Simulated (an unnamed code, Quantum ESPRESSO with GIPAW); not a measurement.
# 29Si and 7Li NMR of LiAlSi2O6, calculated

Wanted: NMR shieldings and quadrupolar couplings for each site of LiAlSi2O6.

Method: DFT, PBEsol, plane-wave PAW (pslibrary 1.0.0 recipes), scalar-relativistic, GIPAW; a patched development version of the program, in Quantum ESPRESSO with GIPAW 8.0dev (patched build).

## Step 1: Set-up

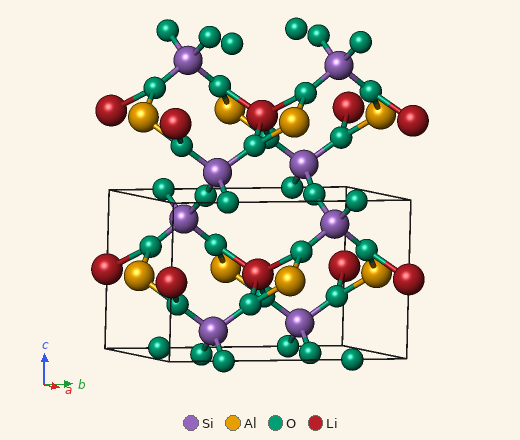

Start, viewed slightly off an axis; silicon purple, aluminium orange, oxygen teal, lithium red. 1×1×2 cells are drawn. This picture shows the conventional cell, with its axes. Bonds to atoms that aren't drawn are left out. Some periodic images of atoms are drawn too.

The cell is a computed entry of the Materials Project; it need not be the form that is stable at ambient conditions.

This structure had its atoms relaxed beforehand (DFT, PBEsol, plane-wave PAW (pslibrary 1.0.0 recipes), Quantum ESPRESSO with GIPAW), starting from the database entry, since shieldings follow bond lengths closely.

## Step 2: Self-consistent run

The shielding is a linear response of the occupied states, which this run provides. It is converged far beyond what an energy needs, since the response uses the wavefunctions themselves. No empty states are asked for: the response is solved without them. The mesh has a spacing of 0.38 Å⁻¹ at most. The PAW files were made with ld1.x from the pslibrary 1.0.0 recipes, with GIPAW reconstruction switched on.

File scf.in:

```
&control
  calculation = 'scf'
  prefix = 'x'
  outdir = './tmp/'
  pseudo_dir = './'
/
&system
  ibrav = 0
  nat = 10
  ntyp = 4
  ecutwfc = 55
  ecutrho = 330
  nbnd = 25
/
&electrons
  conv_thr = 1.0d-10
  mixing_beta = 0.7
  electron_maxstep = 100
/
ATOMIC_SPECIES
  Si 28.085 Si.pbesol-n-kjpaw_psl.1.0.0-gipaw.UPF
  Al 26.982 Al.pbesol-n-kjpaw_psl.1.0.0-gipaw.UPF
  O 15.999 O.pbesol-n-kjpaw_psl.1.0.0-gipaw.UPF
  Li 6.940 Li.pbesol-sl-kjpaw_psl.1.0.0-gipaw.UPF
CELL_PARAMETERS angstrom
  2.65022776 -4.55564834 0.00000000
  2.65022776 4.55564834 0.00000000
  0.00000000 0.00000000 5.54064500
ATOMIC_POSITIONS crystal
  Si -0.00000000 0.50000000 0.83241397
  Si 0.50000000 0.00000000 0.16758603
  Al 0.50000000 0.50000000 0.50000000
  O 0.38459003 0.17531150 0.33605964
  O 0.82468850 0.61540997 0.66394036
  O 0.77108601 0.22891399 0.00000000
  O 0.61540997 0.82468850 0.33605964
  O 0.17531150 0.38459003 0.66394036
  O 0.22891399 0.77108601 -0.00000000
  Li 0.00000000 0.00000000 0.50000000
K_POINTS automatic
  4 4 3 0 0 0
```

Started as:

```sh
mpirun -np 4 pw.x -nk 4 -in scf.in > scf.out
```

Log:

```text
using ibrav=0 with symmetry is DISCOURAGED, use correct ibrav instead

     bravais-lattice index     =            0
     lattice parameter (alat)  =       9.9597  a.u.
     unit-cell volume          =     902.8598 (a.u.)^3
     number of atoms/cell      =           10
     number of atomic types    =            4
     number of electrons       =        50.00
     number of Kohn-Sham states=           25
     kinetic-energy cutoff     =      55.0000  Ry
     charge density cutoff     =     330.0000  Ry
     scf convergence threshold =      1.0E-10
     mixing beta               =       0.7000
     number of iterations used =            8  plain     mixing
     Exchange-correlation= SLA-PW-PSX-PSC
                           (   1   4  10   8   0   0   0)
[...]
Si                4.00    28.08500     Si( 1.00)
     Al                3.00    26.98200     Al( 1.00)
     O                 6.00    15.99900     O ( 1.00)
     Li                3.00     6.94000     Li( 1.00)

      4 Sym. Ops. (no inversion) found
[...]
number of k points=    14
[...]
Dense  grid:    91345 G-vectors     FFT dimensions: (  60,  60,  64)

     Smooth grid:    49747 G-vectors     FFT dimensions: (  48,  48,  50)

     Check: negative core charge=   -0.000003

     Initial potential from superposition of free atoms

     starting charge      49.9919, renormalised to      50.0000
     Starting wfcs are   41 randomized atomic wfcs

     Self-consistent Calculation

     iteration #  1     ecut=    55.00 Ry     beta= 0.70
     Davidson diagonalization with overlap
     ethr =  1.00E-02,  avg # of iterations =  2.0

     total energy              =    -390.92617972 Ry
     estimated scf accuracy    <       2.97478447 Ry

     iteration #  2     ecut=    55.00 Ry     beta= 0.70
     Davidson diagonalization with overlap
     ethr =  5.95E-03,  avg # of iterations =  5.6

     total energy              =    -392.68246825 Ry
     estimated scf accuracy    <       0.94517881 Ry

     iteration #  3     ecut=    55.00 Ry     beta= 0.70
     Davidson diagonalization with overlap
     ethr =  1.89E-03,  avg # of iterations =  3.2

     total energy              =    -392.66982258 Ry
     estimated scf accuracy    <       0.28259907 Ry

[...]
total energy              =    -392.89287118 Ry
[...]
iteration # 34     ecut=    55.00 Ry     beta= 0.70
     Davidson diagonalization with overlap
     ethr =  1.31E-11,  avg # of iterations =  1.6

     total energy              =    -392.89287118 Ry
     estimated scf accuracy    <          4.3E-09 Ry

     iteration # 35     ecut=    55.00 Ry     beta= 0.70
     Davidson diagonalization with overlap
     ethr =  8.55E-12,  avg # of iterations =  3.6

     End of self-consistent calculation
     [one-electron energies left out]

!    total energy              =    -392.89287118 Ry
     total all-electron energy =     -2559.008686 Ry
     estimated scf accuracy    <          9.3E-11 Ry

     The total energy is the sum of the following terms:
     one-electron contribution =    -124.80528190 Ry
     hartree contribution      =      87.23057306 Ry
     xc contribution           =     -63.52263938 Ry
     ewald contribution        =    -134.06500054 Ry
     one-center paw contrib.   =    -157.73052242 Ry

     convergence has been achieved in  35 iterations
[...]
JOB DONE.
```

Run time: 72 s. Hardware: 4 MPI ranks of Arm Neoverse V2, shared host; peak memory 0.82 GiB.

It converged in 35 cycles to an estimated accuracy of 9e-11 Ry, on 14 irreducible k-points.

## Step 3: GIPAW: job nmr

A uniform field breaks periodicity, so gipaw.x applies it as a wave of small q and takes the limit. It solves for the first-order states, builds the induced current and gets the field at each nucleus by Biot–Savart; the PAW spheres add what the smooth waves miss near the nuclei. pawproj makes the reconstruction use the PAW data sets' own projectors.

File nmr.in:

```
&inputgipaw
  job = 'nmr'
  prefix = 'x'
  tmp_dir = './tmp/'
  restart_mode = 'from_scratch'
  verbosity = 'low'
  q_gipaw = 0.01
  spline_ps = .true.
  conv_threshold = 1.0d-11
  use_nmr_macroscopic_shape = .false.
  pawproj(1) = .true.
  pawproj(2) = .true.
  pawproj(3) = .true.
  pawproj(4) = .true.
/
```

Started as:

```sh
mpirun -np 4 gipaw.x -in nmr.in > nmr.out
```

Log:

```text
[banner, memory and clock lines left out]
[a note of our patched build left out]

     Parallelizing q-star over 1 images

     IMPORTANT: XC functional enforced from input :
     Exchange-correlation= PBESOL
                           (   1   4  10   8   0   0   0)
     Any further DFT definition will be discarded
     Please, verify this is what you really want

     Check: negative core charge=   -0.000003
[...]
alpha_pv=     83.4343 eV

     spline_ps is .false., expect some extrapolation errors

     q-space interpolation up to    66.00 Rydberg

     GIPAW job: nmr
     NMR macroscopic correction: no
[...]
Computing the magnetic susceptibility     isolve=0    ethr=  0.1000E-10
     Starting from scratch
     k-point #    1 of    14      pool #  1    cpu time:       1.3
[...]
End of magnetic susceptibility calculation

     f-sum rule (1st term):
           -46.0657         -0.0000          0.0000
             0.0000        -46.0326          0.0000
             0.0000          0.0000        -46.0327

     f-sum rule (2nd term):
            -0.9732         -0.0000          0.0000
             0.0000         -1.0055          0.0000
             0.0000          0.0000         -1.0057

     f-sum rule (should be   -47.0354):
           -47.0389         -0.0000          0.0000
             0.0000        -47.0381          0.0000
             0.0000          0.0000        -47.0385

[... susceptibilities left out ...]
     Contributions to the NMR chemical shifts: -------------------------------

     Macroscopic shape contribution in ppm:                    0.00
             0.0000          0.0000          0.0000
             0.0000          0.0000          0.0000
             0.0000          0.0000          0.0000

     Core contribution in ppm:

     Atom  1  Si  pos: (  0.251423  0.432188  0.875089)  core sigma:         836.91
     Atom  2  Si  pos: (  0.251423 -0.432188  0.176178)  core sigma:         836.91
     Atom  3  Al  pos: (  0.502847  0.000000  0.525633)  core sigma:         765.91
     Atom  4  O   pos: (  0.281545 -0.180895  0.353288)  core sigma:         270.50
     Atom  5  O   pos: (  0.724149 -0.180895  0.697978)  core sigma:         270.50
     Atom  6  O   pos: (  0.502847 -0.468640  0.000000)  core sigma:         270.50
     Atom  7  O   pos: (  0.724149  0.180895  0.353288)  core sigma:         270.50
     Atom  8  O   pos: (  0.281545  0.180895  0.697978)  core sigma:         270.50
     Atom  9  O   pos: (  0.502847  0.468640  0.000000)  core sigma:         270.50
     Atom 10  Li  pos: (  0.000000  0.000000  0.525633)  core sigma:           0.00

     Bare contribution in ppm:

     Atom  1  Si  pos: (  0.251423  0.432188  0.875089)  bare sigma:         -26.33
[...]
Atom  2  Si  pos: (  0.251423 -0.432188  0.176178)  bare sigma:         -26.33
[...]
Atom  3  Al  pos: (  0.502847  0.000000  0.525633)  bare sigma:         -17.48
[...]
Atom  4  O   pos: (  0.281545 -0.180895  0.353288)  bare sigma:          62.36
[...]
Atom  5  O   pos: (  0.724149 -0.180895  0.697978)  bare sigma:          62.36
[...]
Atom  6  O   pos: (  0.502847 -0.468640  0.000000)  bare sigma:          59.78
[...]
Atom  7  O   pos: (  0.724149  0.180895  0.353288)  bare sigma:          62.36
[...]
Atom  8  O   pos: (  0.281545  0.180895  0.697978)  bare sigma:          62.36
[...]
Atom  9  O   pos: (  0.502847  0.468640  0.000000)  bare sigma:          59.78
[...]
Atom 10  Li  pos: (  0.000000  0.000000  0.525633)  bare sigma:          13.52
[...]
Diamagnetic contribution in ppm:

     Atom  1  Si  pos: (  0.251423  0.432188  0.875089)  dia sigma:           1.84
[...]
Atom  2  Si  pos: (  0.251423 -0.432188  0.176178)  dia sigma:           1.84
[...]
Atom  3  Al  pos: (  0.502847  0.000000  0.525633)  dia sigma:           2.42
[...]
Atom  4  O   pos: (  0.281545 -0.180895  0.353288)  dia sigma:          18.29
[...]
Atom  5  O   pos: (  0.724149 -0.180895  0.697978)  dia sigma:          18.29
[...]
Atom  6  O   pos: (  0.502847 -0.468640  0.000000)  dia sigma:          18.59
[...]
Atom  7  O   pos: (  0.724149  0.180895  0.353288)  dia sigma:          18.29
[...]
Atom  8  O   pos: (  0.281545  0.180895  0.697978)  dia sigma:          18.29
[...]
Atom  9  O   pos: (  0.502847  0.468640  0.000000)  dia sigma:          18.59
[...]
Atom 10  Li  pos: (  0.000000  0.000000  0.525633)  dia sigma:          69.63
[...]
Paramagnetic contribution in ppm:

     Atom  1  Si  pos: (  0.251423  0.432188  0.875089)  para sigma:        -383.91
[...]
Atom  2  Si  pos: (  0.251423 -0.432188  0.176178)  para sigma:        -383.91
[...]
Atom  3  Al  pos: (  0.502847  0.000000  0.525633)  para sigma:        -252.99
[...]
Atom  4  O   pos: (  0.281545 -0.180895  0.353288)  para sigma:          72.28
[...]
Atom  5  O   pos: (  0.724149 -0.180895  0.697978)  para sigma:          72.28
[...]
Atom  6  O   pos: (  0.502847 -0.468640  0.000000)  para sigma:          66.58
[...]
Atom  7  O   pos: (  0.724149  0.180895  0.353288)  para sigma:          72.28
[...]
Atom  8  O   pos: (  0.281545  0.180895  0.697978)  para sigma:          72.28
[...]
Atom  9  O   pos: (  0.502847  0.468640  0.000000)  para sigma:          66.58
[...]
Atom 10  Li  pos: (  0.000000  0.000000  0.525633)  para sigma:          -2.01
[...]
Paramagnetic US occ-occ contribution in ppm:

     Atom  1  Si  pos: (  0.251423  0.432188  0.875089)  para_oo sigma:          -3.53
[...]
Atom  2  Si  pos: (  0.251423 -0.432188  0.176178)  para_oo sigma:          -3.53
[...]
Atom  3  Al  pos: (  0.502847  0.000000  0.525633)  para_oo sigma:          -2.20
[...]
Atom  4  O   pos: (  0.281545 -0.180895  0.353288)  para_oo sigma:          -1.61
[...]
Atom  5  O   pos: (  0.724149 -0.180895  0.697978)  para_oo sigma:          -1.61
[...]
Atom  6  O   pos: (  0.502847 -0.468640  0.000000)  para_oo sigma:          -2.10
[...]
Atom  7  O   pos: (  0.724149  0.180895  0.353288)  para_oo sigma:          -1.61
[...]
Atom  8  O   pos: (  0.281545  0.180895  0.697978)  para_oo sigma:          -1.61
[...]
Atom  9  O   pos: (  0.502847  0.468640  0.000000)  para_oo sigma:          -2.10
[...]
Atom 10  Li  pos: (  0.000000  0.000000  0.525633)  para_oo sigma:          -0.01
[...]
Paramagnetic US L_R Q_R contribution in ppm:

     Atom  1  Si  pos: (  0.251423  0.432188  0.875089)  para_lq sigma:           1.81
[...]
Atom  2  Si  pos: (  0.251423 -0.432188  0.176178)  para_lq sigma:           1.81
[...]
Atom  3  Al  pos: (  0.502847  0.000000  0.525633)  para_lq sigma:          -2.21
[...]
Atom  4  O   pos: (  0.281545 -0.180895  0.353288)  para_lq sigma:        -204.43
[...]
Atom  5  O   pos: (  0.724149 -0.180895  0.697978)  para_lq sigma:        -204.43
[...]
Atom  6  O   pos: (  0.502847 -0.468640  0.000000)  para_lq sigma:        -204.19
[...]
Atom  7  O   pos: (  0.724149  0.180895  0.353288)  para_lq sigma:        -204.43
[...]
Atom  8  O   pos: (  0.281545  0.180895  0.697978)  para_lq sigma:        -204.43
[...]
Atom  9  O   pos: (  0.502847  0.468640  0.000000)  para_lq sigma:        -204.19
[...]
Atom 10  Li  pos: (  0.000000  0.000000  0.525633)  para_lq sigma:          -0.20
[...]
Total NMR chemical shifts in ppm: ---------------------------------------
     (adopting the Simpson convention for anisotropy and asymmetry)-----------

     Atom  1  Si  pos: (  0.251423  0.432188  0.875089)  Total sigma:         426.79
           410.0718         -3.8221          0.0000
            -1.7115        441.8371          0.0000
             0.0000          0.0000        428.4622

     Si      1    anisotropy:    -25.44    eta:    0.8028
[...]
Atom  2  Si  pos: (  0.251423 -0.432188  0.176178)  Total sigma:         426.79
[... its tensor is left out ...]
     Atom  3  Al  pos: (  0.502847  0.000000  0.525633)  Total sigma:         493.45
           501.8410          0.0000         -0.0000
            -0.0000        489.9973          0.0000
            -0.0000          0.0000        488.5093

     Al      3    anisotropy:     12.59    eta:    0.1773
[...]
Atom  4  O   pos: (  0.281545 -0.180895  0.353288)  Total sigma:         217.40
           192.9894         10.0470          8.5075
            12.4423        239.1809         34.6901
            10.9309         36.3065        220.0156

     O       4    anisotropy:     77.79    eta:    0.0622
[...]
Atom  5  O   pos: (  0.724149 -0.180895  0.697978)  Total sigma:         217.40
[... its tensor is left out ...]
     Atom  6  O   pos: (  0.502847 -0.468640  0.000000)  Total sigma:         209.17
           240.4000         -0.0000        -44.5685
            -0.0000        174.2735          0.0000
           -44.0009         -0.0000        212.8302

     O       6    anisotropy:     95.74    eta:    0.0934
[...]
Atom  7  O   pos: (  0.724149  0.180895  0.353288)  Total sigma:         217.40
[... its tensor is left out ...]
     Atom  8  O   pos: (  0.281545  0.180895  0.697978)  Total sigma:         217.40
[... its tensor is left out ...]
     Atom  9  O   pos: (  0.502847  0.468640  0.000000)  Total sigma:         209.17
[... its tensor is left out ...]
     Atom 10  Li  pos: (  0.000000  0.000000  0.525633)  Total sigma:          80.94
            86.3473         -0.0000          0.0000
            -0.0000         79.0478         -0.0000
            -0.0000         -0.0000         77.4256

     Li     10    anisotropy:      8.11    eta:    0.3000
[...]
```

Elapsed: 6.5 min, on 4 MPI ranks; peak memory 0.52 GiB.

The f-sum rule is met to 0.0035 of 47.0 (0.007 %). Converged shieldings require that this miss be small, but a small miss does not prove them.

From the symmetric part of each tensor, with principal values σ11 ≤ σ22 ≤ σ33: σ_iso is their mean, the span is σ33 − σ11 and the skew 3(σ_iso − σ22)/span. (gipaw.x prints an anisotropy in another convention.)

```tsv
site	atom no.	atoms in cell	σ_iso (ppm)	span (ppm)	skew
Si	1	2	426.8	32.2	-0.16
Al	3	1	493.4	13.3	0.78
O(1)	4	4	217.4	79.4	0.92
O(2)	6	2	209.2	98.7	0.88
Li	10	1	80.94	8.92	0.64
```

The macroscopic shape term is switched off. For a spherical sample the valence susceptibility of this run would add about 7 ppm to every site, a rough estimate, since the susceptibility converges slowly and lacks part of the PAW terms. Differences within the crystal don't depend on it, but shieldings of different compounds can't be compared to better than a few ppm without it.

In this run the largest span is that of O(2) (site symmetry 2), with principal values 174.3, 180.2 and 273.0 ppm.

How the isotropic values are made up (ppm). The core part is that of the free atom's core; bare is the current of the smooth valence states; the last two are what the PAW spheres add to the diamagnetic and the paramagnetic current:

```tsv
site	core	bare	reconstruction, dia	reconstruction, para
Si	836.9	-26.3	1.8	-385.6
Al	765.9	-17.5	2.4	-257.4
O(1)	270.5	62.4	18.3	-133.8
O(2)	270.5	59.8	18.6	-139.7
Li	0.0	13.5	69.6	-2.2
```

(Part 1 of 2 ends here.)

[Banner, clock, file and message-heading lines were taken out of the pw.x and gipaw.x logs.]

[Logs are printed without paths, hosts, clocks, repeated set-up lines and the standing remarks that a program may print on its own settings, such as how far it seeks lower states.]

[Hosts, paths, dates, database ids (printed as entryN), source tags and the programs' standing remarks are cut or masked in the printed files.]

[Where no reference line passes its bar on scatter, no shift is given, so a measured shift of this compound may stand uncompared.]
